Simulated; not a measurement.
# Run report: CH6GeOS, geometry relaxation (part 1 of 2)

CH6GeOS, computed with RKS PBE0-D4/def2-TZVP.

The geometry is a transition state displaced along its imaginary mode. The reaction was set up to form O2–H5 and to break Ge1–O2 and S4–H5 (atoms counted from 1 in the order of the input); sticks are drawn by distance alone. Figures and captions count atoms from 1; the log counts them from 0 in places.

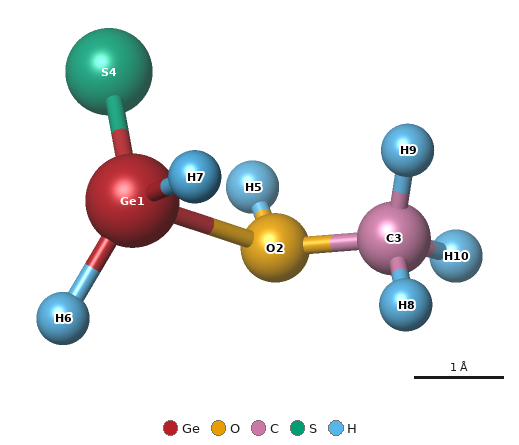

**Figure 1.** The input geometry (ball-and-stick view, seen at a tilt; atoms are numbered from 1 in the order of the input). Sticks mark near contacts. Bond lengths as drawn: C–H 1.09 Å, C–O 1.44 Å, Ge–H 1.55 Å, Ge–O 2.04 Å, Ge–S 2.09 Å and H–O 0.87 Å.

Input:
```yaml
crystal:
  periodic: [false, false, false]
  atoms:
    - {symbol: Ge, position_ang: [-0.151225, 0.395643, 1.563954]}
    - {symbol: O, position_ang: [-0.393705, 0.452809, -0.459104]}
    - {symbol: C, position_ang: [0.054291, -0.646534, -1.282771]}
    - {symbol: S, position_ang: [1.084608, 2.043184, 1.237263]}
    - {symbol: H, position_ang: [0.176158, 1.110459, -0.389673]}
    - {symbol: H, position_ang: [-1.612547, 0.466151, 2.063871]}
    - {symbol: H, position_ang: [0.377650, -1.057338, 1.728754]}
    - {symbol: H, position_ang: [-0.579675, -1.519750, -1.096862]}
    - {symbol: H, position_ang: [1.088545, -0.893997, -1.042775]}
    - {symbol: H, position_ang: [-0.044000, -0.350526, -2.322557]}
basis:
  gaussian: {orbitals: def2-TZVP}
hamiltonian: {xc: pbe0, dispersion: d4}
relax: {f_tol: 0.005, max_steps: 200}
```

Command:
```bash
dft run in.yaml --threads 8 --pin off --events-out ev --progress --plain --max-ram 19148MiB
```

Log:
```
Functional definition: PBE0
  name "PBE0"
  cite "Adamo & Barone, J. Chem. Phys. 110, 6158 (1999) doi:10.1063/1.478522"
  cite "Perdew, Burke & Ernzerhof, Phys. Rev. Lett. 77, 3865 (1996) doi:10.1103/PhysRevLett.77.3865"
  parent pbe
  parameter a = 0.25
  parameter kappa = 0.804
  parameter beta = 0.06672455060314922
  exchange = (1 - a)*pbe_x(kappa = kappa, mu = beta*pi^2/3) + a*exact_x
  correlation = pbe_c(beta = beta)
1267 factors; their error is unknown
mean field evaluation 1: about -70517.1794 eV, gradient 5.0e1 eV
mean field evaluation 2: about -70513.3445 eV, gradient 6.8e1 eV
mean field evaluation 4: about -70521.7581 eV, gradient 2.6e0 eV
mean field evaluation 8: about -70521.7673 eV, gradient 5.9e-2 eV
mean field evaluation 16: about -70522.0552 eV, gradient 3.6e-5 eV
mean field -70522.05517887 eV, -2591.6377262575 hartree, gradient 3.6e-5 eV, S^2 0.000000; 0 other end points of the search recorded, 0 dependent functions left out
the calculation of the forces begins
reference -70522.05520757 eV, -2591.6377273122 hartree; 34, 34 occupied and 149, 149 virtual orbitals, 1267 factors
relax step   1: F+E_penalty+E_count = -70522.23286869 eV  Δ(F+E_penalty+E_count) = +0.000e0 eV  max|allowed force component| = 6.752e0 eV/Å  Δτ_max = 0.0000 Å  (28 SCF iters, accepted)
these checks for a lower state are left out or cut short: starts, cluster_reference, orbital_swaps, neighbouring_geometries, increment
1267 factors; their error is unknown
mean field -70522.60392866 eV, -2591.6578924403 hartree, gradient 1.1e-5 eV, S^2 0.000000; 0 other end points of the search recorded, 0 dependent functions left out
[... from here on the field's lines of each further geometry are left out, up to the last ...]
relax step   2: F+E_penalty+E_count = -70522.77829561 eV  Δ(F+E_penalty+E_count) = -5.454e-1 eV  max|allowed force component| = 7.816e-1 eV/Å  Δτ_max = 0.1964 Å  (32 SCF iters, accepted)
relax step   3: F+E_penalty+E_count = -70522.81464580 eV  Δ(F+E_penalty+E_count) = -3.635e-2 eV  max|allowed force component| = 4.444e-1 eV/Å  Δτ_max = 0.0991 Å  (31 SCF iters, accepted)
relax step   4: F+E_penalty+E_count = -70522.82219370 eV  Δ(F+E_penalty+E_count) = -7.548e-3 eV  max|allowed force component| = 2.583e-1 eV/Å  Δτ_max = 0.0336 Å  (32 SCF iters, accepted)
relax step   5: F+E_penalty+E_count = -70522.82732364 eV  Δ(F+E_penalty+E_count) = -5.130e-3 eV  max|allowed force component| = 7.235e-2 eV/Å  Δτ_max = 0.0444 Å  (32 SCF iters, accepted)
relax step   6: F+E_penalty+E_count = -70522.78178891 eV  Δ(F+E_penalty+E_count) = +4.553e-2 eV  max|allowed force component| = 6.610e-1 eV/Å  Δτ_max = 0.0732 Å  (31 SCF iters, rejected (line search))
relax step   7: F+E_penalty+E_count = -70522.82895063 eV  Δ(F+E_penalty+E_count) = -1.627e-3 eV  max|allowed force component| = 5.303e-2 eV/Å  Δτ_max = 0.0366 Å  (32 SCF iters, accepted)
relax step   8: F+E_penalty+E_count = -70522.82816208 eV  Δ(F+E_penalty+E_count) = +7.885e-4 eV  max|allowed force component| = 1.644e-1 eV/Å  Δτ_max = 0.0118 Å  (33 SCF iters, rejected (line search))
relax step   9: F+E_penalty+E_count = -70522.82928070 eV  Δ(F+E_penalty+E_count) = -3.301e-4 eV  max|allowed force component| = 9.932e-3 eV/Å  Δτ_max = 0.0059 Å  (34 SCF iters, accepted)
relax step  10: F+E_penalty+E_count = -70522.82932969 eV  Δ(F+E_penalty+E_count) = -4.899e-5 eV  max|allowed force component| = 6.990e-3 eV/Å  Δτ_max = 0.0077 Å  (33 SCF iters, accepted)
relax step  11: F+E_penalty+E_count = -70522.82934596 eV  Δ(F+E_penalty+E_count) = -1.627e-5 eV  max|allowed force component| = 3.316e-3 eV/Å  Δτ_max = 0.0026 Å  (34 SCF iters, accepted)
relax step  12: F+E_penalty+E_count = -70522.82935923 eV  Δ(F+E_penalty+E_count) = -1.327e-5 eV  max|allowed force component| = 7.361e-3 eV/Å  Δτ_max = 0.0047 Å  (34 SCF iters, accepted)
relax step  13: F+E_penalty+E_count = -70522.82937319 eV  Δ(F+E_penalty+E_count) = -1.396e-5 eV  max|allowed force component| = 8.781e-3 eV/Å  Δτ_max = 0.0053 Å  (33 SCF iters, accepted)
relax step  14: F+E_penalty+E_count = -70522.82938426 eV  Δ(F+E_penalty+E_count) = -1.107e-5 eV  max|allowed force component| = 6.499e-3 eV/Å  Δτ_max = 0.0057 Å  (33 SCF iters, accepted)
the calculation of the forces begins
reference -70522.65467449 eV, -2591.6597573152 hartree; 34, 34 occupied and 149, 149 virtual orbitals, 1267 factors
relax step  15: F+E_penalty+E_count = -70522.82939153 eV  Δ(F+E_penalty+E_count) = -7.277e-6 eV  max|allowed force component| = 4.834e-3 eV/Å  Δτ_max = 0.0050 Å  (34 SCF iters, accepted)
1267 factors; their error is unknown
mean field evaluation 128: about -70522.3673 eV, gradient 1.9e-1 eV
```

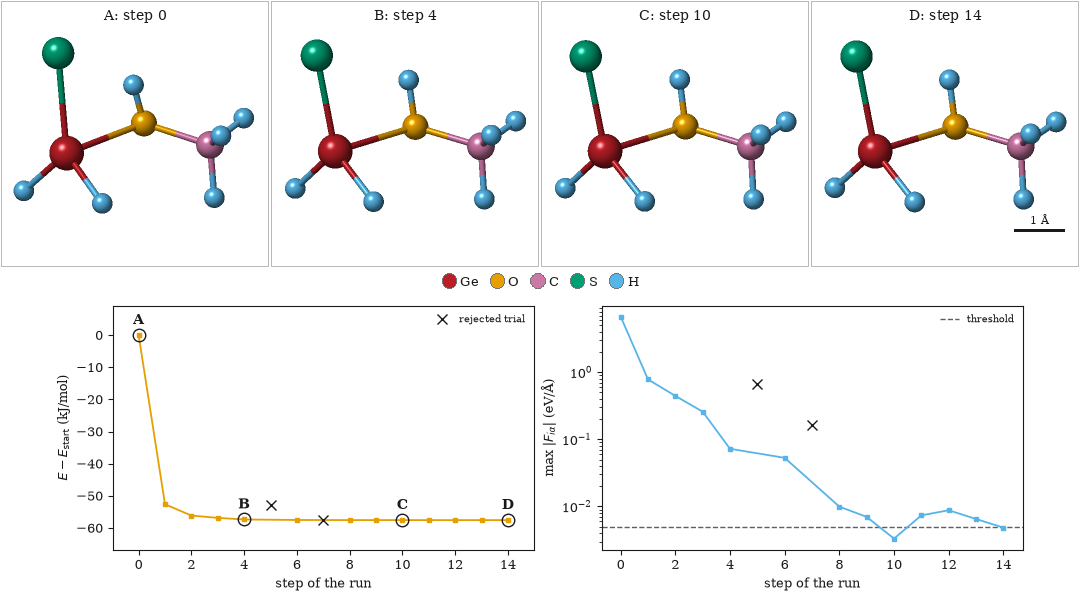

**Figure 2.** Frames of the relaxation (ball-and-stick view, seen at a tilt) above the curves, on which the letters mark them (the first geometry is step 0 here and step 1 in the log).

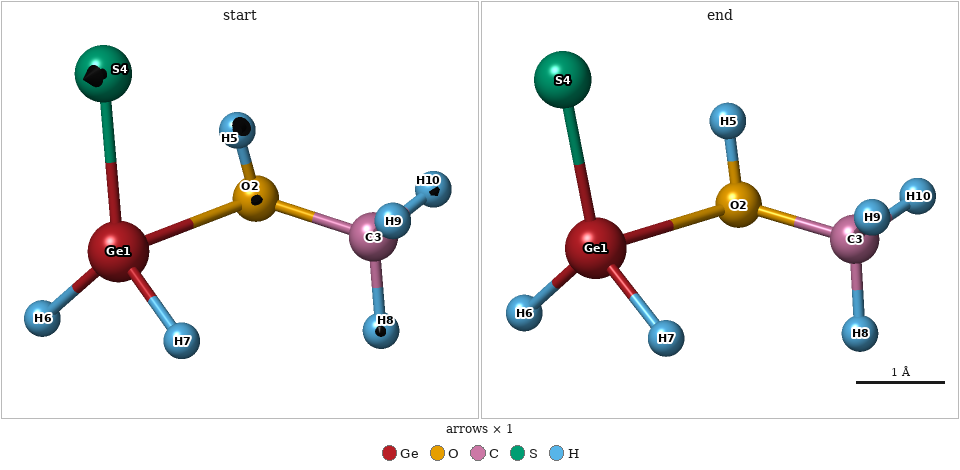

**Figure 3.** Before (left) and after (right) the relaxation, at one scale (ball-and-stick view, seen at a tilt). The black arrows give the displacements, at true length. S4 moves most after the best rigid fit: 0.34 Å. By element the largest moves are S 0.34 Å, H 0.28 Å, O 0.10 Å, Ge 0.07 Å, C 0.03 Å. Among the contacts that change: O2–H5 0.873 → 0.977 Å, Ge1–O2 2.038 → 2.122 Å, Ge1–S4 2.085 → 2.061 Å, O2–C3 1.445 → 1.434 Å. Among the angles that change: O2–Ge1–S4 83.8° → 95.9°, Ge1–O2–H5 82.2° → 91.8°, O2–Ge1–H6 102.0° → 96.1°. After 14 geometry steps the energy has fallen by 57.6 kJ/mol. Largest force component: 6.8 eV/Å at the start, 0.0048 eV/Å at the end. The line search rejected the trial steps at points 5, 7 (counted from 0) and went back. (Atoms are counted from 1 in the order of the input.)

```
mean field -70522.65464557 eV, -2591.6597562524 hartree, gradient 2.4e-5 eV, S^2 0.000000; 1 other end points of the search recorded, 0 dependent functions left out
the calculation of the forces begins
reference -70522.65467449 eV, -2591.6597573152 hartree; 34, 34 occupied and 149, 149 virtual orbitals, 1267 factors
Total energy: -70522.82942046 eV, -2591.6661791111 hartree
Atom 0 at    -0.104395     0.429262     1.597649 Å, force     0.000568     0.000686     0.000641 eV/Å
Atom 1 at    -0.470803     0.398456    -0.492052 Å, force    -0.001662     0.004834     0.003814 eV/Å
Atom 2 at     0.050223    -0.677765    -1.283037 Å, force     0.002336    -0.001200     0.000332 eV/Å
Atom 3 at     1.184591     2.036462     1.561894 Å, force    -0.001146    -0.001135    -0.000399 eV/Å
Atom 4 at     0.064963     1.203452    -0.629238 Å, force     0.000174    -0.004556    -0.002913 eV/Å
Atom 5 at    -1.584220     0.510448     2.021261 Å, force    -0.000332     0.000640    -0.000210 eV/Å
Atom 6 at     0.362884    -1.044483     1.656408 Å, force     0.000836    -0.000968     0.000076 eV/Å
Atom 7 at    -0.535634    -1.561854    -1.041768 Å, force     0.001195     0.001097    -0.001354 eV/Å
Atom 8 at     1.102600    -0.855347    -1.051217 Å, force    -0.002060     0.000623    -0.000275 eV/Å
Atom 9 at    -0.070110    -0.438530    -2.339799 Å, force     0.000090    -0.000020     0.000287 eV/Å
Dipole moment:    -0.376439    -0.794100    -0.732275 e Å
```

Trajectory as extended XYZ (Å, eV, eV/Å), 15 frames, from step=1 to step=15:
```
10
Properties=species:S:1:pos:R:3:forces:R:3 step=1 energy=-70522.23287
Ge   -0.1512    0.3956    1.5640    0.1344   0.1621   0.3843
O    -0.3937    0.4528   -0.4591   -5.5996  -6.7519  -0.8099
C     0.0543   -0.6465   -1.2828   -0.0636   0.1832   0.1237
S     1.0846    2.0432    1.2373    0.2756   0.2068   0.7978
H     0.1762    1.1105   -0.3897    5.0818   5.7091  -0.3177
H    -1.6125    0.4662    2.0639    0.0844  -0.0024  -0.0535
H     0.3776   -1.0573    1.7288   -0.0619   0.1240  -0.0610
H    -0.5797   -1.5197   -1.0969    0.0269   0.3368   0.1000
H     1.0885   -0.8940   -1.0428    0.0619   0.0220  -0.0288
H    -0.0440   -0.3505   -2.3226    0.0602   0.0101  -0.1350
10
Properties=species:S:1:pos:R:3:forces:R:3 step=2 energy=-70522.77830
Ge   -0.1325    0.4312    1.5723    0.2526   0.1218   0.3297
O    -0.4416    0.3833   -0.4732   -0.7068  -0.7051   0.1196
C     0.0481   -0.6786   -1.3054    0.0311   0.0837   0.1749
S     1.1407    2.0820    1.4214   -0.2990  -0.3712   0.0569
H     0.1483    1.1508   -0.4689    0.6335   0.7816  -0.4528
H    -1.5967    0.4845    2.0552    0.0140   0.0585  -0.0604
H     0.3695   -1.0279    1.7166    0.0238   0.0491  -0.0336
H    -0.5683   -1.5536   -1.1037    0.0328   0.0433  -0.0210
H     1.0926   -0.8913   -1.0683   -0.0047  -0.0393  -0.0506
H    -0.0599   -0.3803   -2.3460    0.0227  -0.0226  -0.0626
10
Properties=species:S:1:pos:R:3:forces:R:3 step=3 energy=-70522.81465
Ge   -0.1263    0.4135    1.5911    0.0618   0.0635   0.0000
O    -0.4391    0.3916   -0.4704    0.1548   0.3638  -0.0804
C     0.0497   -0.6765   -1.2920    0.0050   0.0796   0.0430
S     1.1372    2.0460    1.4597    0.0398   0.0444   0.0900
H     0.1344    1.2023   -0.5524   -0.2587  -0.4444   0.0223
H    -1.6012    0.4988    2.0325    0.0143  -0.0310  -0.0119
H     0.3778   -1.0445    1.7101   -0.0315   0.0035  -0.0093
H    -0.5554   -1.5510   -1.0641    0.0151  -0.0237  -0.0299
H     1.1010   -0.8793   -1.0757   -0.0112  -0.0170  -0.0088
H    -0.0781   -0.4009   -2.3386    0.0106  -0.0387  -0.0151
```

Timing: the PBE0-D4/def2-TZVP run behind this (10 atoms in its input) took 16 s on 8 threads of Intel Xeon 6975P-C. The host was shared with other jobs. The program was a development build.
